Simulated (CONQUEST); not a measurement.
## Run report: SnO₂, converge calculation

System: SnO₂ (6 atoms in the cell).
Method: Kohn-Sham DFT of a periodic cell, PBE, PseudoDojo NC PBE, no spin polarisation (CONQUEST 1.3).

The structure derives from an entry of the Crystallography Open Database. It belongs to a series of runs on one base structure; here: multisite_range = 14.

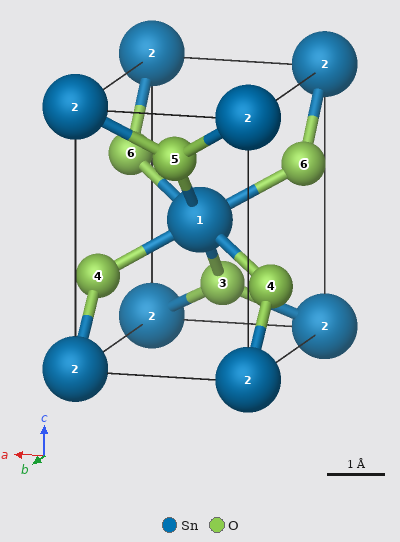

The structure as given in the input (ball-and-stick view of the cell of the calculation, seen at an oblique angle; atoms are numbered from 1 in the order of the input). Near neighbours in the crystal (not all of them lie inside the picture): Sn has 6 O at 2.00 to 2.14 Å; O has 3 Sn at 2.00 to 2.14 Å.

Input file:
```
IO.Title SnO2
IO.Coordinates coords.dat
IO.FractionalAtomicCoords T
IO.Iprint 2
IO.Iprint_init 1
General.NumberOfSpecies 2
General.PseudopotentialType hamann
AtomMove.TypeOfRun static
AtomMove.FullStress T
Grid.GridCutoff 150
DM.SolutionMethod diagon
Diag.MPMesh T
Diag.GammaCentred T
Diag.MPMeshX 6
Diag.MPMeshY 4
Diag.MPMeshZ 4
Diag.kT 0.00183747
minE.SCTolerance 1e-6
Basis.MultisiteSF T
Multisite.LFD T
Multisite.Smear T
SC.MaxIters 100
IO.AtomChargeOutput T
%block ChemicalSpeciesLabel
1 118.710 Sn
2 16.000 O
%endblock
%block Sn
Atom.NumberOfSupports 9
Atom.MultisiteRange 14
Atom.LFDRange 14
%endblock
%block O
Atom.NumberOfSupports 4
Atom.MultisiteRange 14
Atom.LFDRange 14
%endblock
```

Command:
```bash
OMP_NUM_THREADS=1 Conquest
```

Log:
```
Simulation cell dimensions:     6.0216 a0 x     8.9535 a0 x     8.9535 a0

      Atomic coordinates (a0)
         Atom         X         Y         Z  Species
            1    2.9955    4.5619    4.4646        1
            2    6.0109    0.0550    0.0874        1
            3    3.0442    1.7433    1.7242        2
            4    0.0206    6.2605    2.7101        2
            5    3.0702    7.2729    7.0906        2
            6    5.9471    2.7442    6.1918        2

         Monkhorst-Pack mesh:   6 x   4 x   4 gamma-centred
        This calculation includes non-local pseudopotentials,
         with a maximum core radius of      7.58370955

    Job title: SnO2
    Job to be run: static calculation

    Ground state search:
      Support functions represented with PAO basis
      Multi-site SFs used with local filter diagonalisation
      Non-spin-polarised electrons
      Solving for the K matrix using diagonalisation
      Using Fermi-Dirac smearing

    Integration grid size:     36 x   60 x   60

    Integration grid spacing:  0.167 a0 x 0.149 a0 x 0.149 a0

    Number of species:  2
    --------------------------------------------------------
    |   #  mass (au)  Charge (e)  SF Rad (a0)  NSF  Label  |
    --------------------------------------------------------
    |   1    118.710      14.000       21.584    9  Sn     |
    |   2     16.000       6.000       18.914    4  O      |
    --------------------------------------------------------

          PAOs are contracted to multi-site support functions
          SCF tolerance:                 0.00000100
          SCF iterations:               100

    The functional used will be GGA PBE96

           radial cut-off to be used is taken to be max PAO cut-off radius for this species:    7.583710

           greatest ang. mom. for making density from PAOs:  2

           radial cut-off to be used is taken to be max PAO cut-off radius for this species:    4.914330

           greatest ang. mom. for making density from PAOs:  2
    Minimum blocs/proc is     2025. Maximum blocs/proc is     2025
    set_atom_dens: In set_atomic_density, electrons :      52.000000000000
 matrix_size & matrix_size_padH =           34          34
    Init_SFcoeff: Time for making initial multi-site SF coeffficients:       22155.21866800 ms

    Screened ion int: energy:    -170.136737964418 Ha

    new_SC_potl: Starting.  Tolerance:  0.10000E-05

    PulayMixSC: Starting Pulay mixing, A_up =  0.500 A_dn =  0.500
    PulayMixSC: Spin non-polarised calculation.
    Init_SFcoeff: Time for making initial multi-site SF coeffficients:       22342.06585100 ms
          Harris-Foulkes Energy            :      -223.917954562128045 Ha
          (TS=0 as O(N) or entropic contribution is negligible)
          DFT Total Energy                 :      -223.363011736047014 Ha
          Total number of electrons        :        51.999999999998863
    PulayMixSC: Pulay iteration     1 residual:              0.70713E-02
    Init_SFcoeff: Time for making initial multi-site SF coeffficients:       22543.43419700 ms
          Harris-Foulkes Energy            :      -223.730317164253506 Ha
          GroundState Energy (E-(1/2)TS)   :      -223.730319330867786 Ha
          Free Energy (E-TS)               :      -223.730321497482066 Ha
          DFT Total Energy                 :      -223.653207481970895 Ha
          Total number of electrons        :        52.000013639643690
    PulayMixSC: Pulay iteration     2 residual:              0.37039E-02
    Init_SFcoeff: Time for making initial multi-site SF coeffficients:       22436.97090600 ms
          Harris-Foulkes Energy            :      -223.702124513199323 Ha
          GroundState Energy (E-(1/2)TS)   :      -223.702124524010316 Ha
          Free Energy (E-TS)               :      -223.702124534821337 Ha
          DFT Total Energy                 :      -223.700619238457989 Ha
          Total number of electrons        :        52.000019226579063
    PulayMixSC: Pulay iteration     3 residual:              0.10525E-02
    Init_SFcoeff: Time for making initial multi-site SF coeffficients:       22217.17833600 ms
          Harris-Foulkes Energy            :      -223.701321869773551 Ha
          GroundState Energy (E-(1/2)TS)   :      -223.701321959993038 Ha
          Free Energy (E-TS)               :      -223.701322050212497 Ha
          DFT Total Energy                 :      -223.700226380448044 Ha
          Total number of electrons        :        52.000027682339734
    PulayMixSC: Pulay iteration     4 residual:              0.30235E-03
    Init_SFcoeff: Time for making initial multi-site SF coeffficients:       22107.69146500 ms
          Harris-Foulkes Energy            :      -223.701030660285596 Ha
          GroundState Energy (E-(1/2)TS)   :      -223.701030707067360 Ha
          Free Energy (E-TS)               :      -223.701030753849096 Ha
          DFT Total Energy                 :      -223.701004684907190 Ha
          Total number of electrons        :        52.000027705246197
    PulayMixSC: Pulay iteration     5 residual:              0.44596E-04
    Init_SFcoeff: Time for making initial multi-site SF coeffficients:       22242.94528600 ms
          Harris-Foulkes Energy            :      -223.701013687033594 Ha
          GroundState Energy (E-(1/2)TS)   :      -223.701013727271004 Ha
          Free Energy (E-TS)               :      -223.701013767508385 Ha
          DFT Total Energy                 :      -223.701012765304739 Ha
          Total number of electrons        :        52.000028185426537
    PulayMixSC: Pulay iteration     6 residual:              0.13629E-04
    Init_SFcoeff: Time for making initial multi-site SF coeffficients:       22503.75025500 ms
          Harris-Foulkes Energy            :      -223.701013879768482 Ha
          GroundState Energy (E-(1/2)TS)   :      -223.701013921081369 Ha
          Free Energy (E-TS)               :      -223.701013962394285 Ha
          DFT Total Energy                 :      -223.701013865224809 Ha
          Total number of electrons        :        52.000028233738973
    PulayMixSC: Pulay iteration     7 residual:              0.36223E-05
    Init_SFcoeff: Time for making initial multi-site SF coeffficients:       22552.36595000 ms
          Harris-Foulkes Energy            :      -223.701013845548033 Ha
          GroundState Energy (E-(1/2)TS)   :      -223.701013886731175 Ha
          Free Energy (E-TS)               :      -223.701013927914289 Ha
          DFT Total Energy                 :      -223.701013825993300 Ha
          Total number of electrons        :        52.000028299691138
    PulayMixSC: Pulay iteration     8 residual:              0.19401E-05
    Init_SFcoeff: Time for making initial multi-site SF coeffficients:       22191.81203800 ms
          Harris-Foulkes Energy            :      -223.701013826725784 Ha
          GroundState Energy (E-(1/2)TS)   :      -223.701013867857483 Ha
          Free Energy (E-TS)               :      -223.701013908989182 Ha
          DFT Total Energy                 :      -223.701013815155306 Ha
          Total number of electrons        :        52.000028323319469
    PulayMixSC: Pulay iteration     9 residual:              0.11799E-05
    Init_SFcoeff: Time for making initial multi-site SF coeffficients:       22573.29174000 ms
          Harris-Foulkes Energy            :      -223.701013826344337 Ha
          GroundState Energy (E-(1/2)TS)   :      -223.701013867469499 Ha
          Free Energy (E-TS)               :      -223.701013908594661 Ha
          DFT Total Energy                 :      -223.701013826367415 Ha
          Total number of electrons        :        52.000028334989949
    PulayMixSC: Pulay iteration    10 residual:              0.20566E-06
    PulayMixSC: Reached SCF tolerance of  0.20566E-06 after     10 iterations
      | Number of electrons      =        52.000028
      |* band energy as 2Tr[K.H] =       -36.281684513479036 Ha
      |  screened ion-ion energy =      -170.136737964418217 Ha
      |  Ha correction           =        -0.393435370774100 Ha
      |  XC correction           =       -16.889147136414621 Ha
      | GS Energy as E-(1/2)TS   =      -223.701013867469499 Ha
      | Free Energy as E-TS      =      -223.701013908594661 Ha
      |* Harris-Foulkes energy   =      -223.701013826344337 Ha
      |* DFT total energy        =      -223.701013826367415 Ha
      |  estimated accuracy      =         0.000000000023078 Ha

    force: Forces on atoms (Ha/a0)
    force:  Atom   X              Y              Z
    force:     1  -0.0021723683  -0.0186390775   0.0040183723
    force:     2   0.0131515825  -0.0049637827  -0.0347349314
    force:     3  -0.0095301616   0.0127640641   0.0111190534
    force:     4  -0.0032743082  -0.0068498068  -0.0002629281
    force:     5  -0.0089812301   0.0163830740   0.0216978860
    force:     6   0.0112092800   0.0017703818  -0.0016284078

    force: Maximum force :        0.03473493(Ha/a0) on atom         2 in z direction
    force: Force Residual:        0.02294482 Ha/a0
    force: Total stress:        -21.58246262     0.98795085    -0.75614105 GPa
                             0.98802587   -16.21146767    -0.12814212
                            -0.75582143    -0.12801359   -15.40536136
    force: Average pressure:     17.73309721 GPa

    force: Finished force
    get_E_and_F: Change in energy during last step of electronic optimisation:  0.38145E-09

    BIBLIOGRAPHY: Please consider citing the following references in the conquest.bib file

    CONQUEST:         Bowler2002pt, Miyazaki2004, Nakata2020
    Basis:            Bowler2019, Nakata2014, Nakata2015
    DM:               Bowler:2006xr
    Pseudopotentials: Hamann2013, Bowler2019
    XC functional:    Perdew1996
```

File coords.dat:
```
    6.0216122961     0.0000000000     0.0000000000
    0.0000000000     8.9535223785     0.0000000000
    0.0000000000     0.0000000000     8.9535223785
6
  0.4974570000   0.5095060000   0.4986440000 1 T T T
  0.9982250000   0.0061470000   0.0097630000 1 T T T
  0.5055470000   0.1947060000   0.1925760000 2 T T T
  0.0034190000   0.6992190000   0.3026870000 2 T T T
  0.5098610000   0.8122900000   0.7919310000 2 T T T
  0.9876300000   0.3064930000   0.6915480000 2 T T T
```

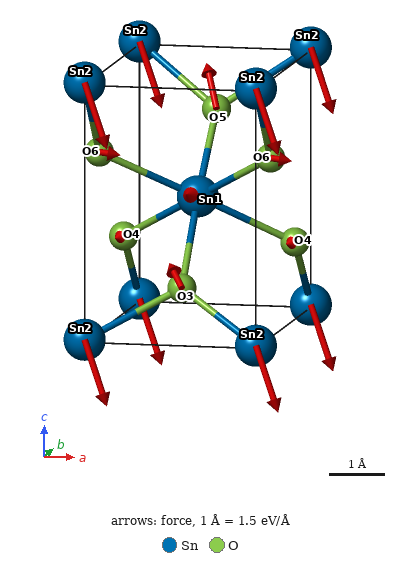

Forces on the atoms as red arrows (ball-and-stick view of the cell of the calculation, seen slightly off an axis; atoms are numbered from 1 in the order of the input). The largest act on Sn2 (1.93 eV/Å); O5 (1.47 eV/Å); O3 (1.00 eV/Å); Sn1 (0.99 eV/Å), among others. The geometry is not a stationary point of this energy.

Key numbers:

| quantity | value |
| --- | --- |
| outcome | converged |
| space group (tolerance 0.01 Å) | P1 (1) |
| electrons treated | 52 |
| free energy | −6087.2147 eV |
| Fermi energy of the self-consistent step | −6.424 eV |
| gap on the k-point mesh | 0.92 eV |
| pressure | 17.73 GPa |
| largest force (length of the vector) | 1.927 eV/Å |
| hardware | 1 thread of AMD EPYC (Zen 3), 24 GiB of memory available, shared host |
| wall time | 8.4 min |
| peak memory | 1.3 GiB |

Remarks:

The cell is under a pressure of 17.7 GPa at this level, so it is not at its equilibrium volume.
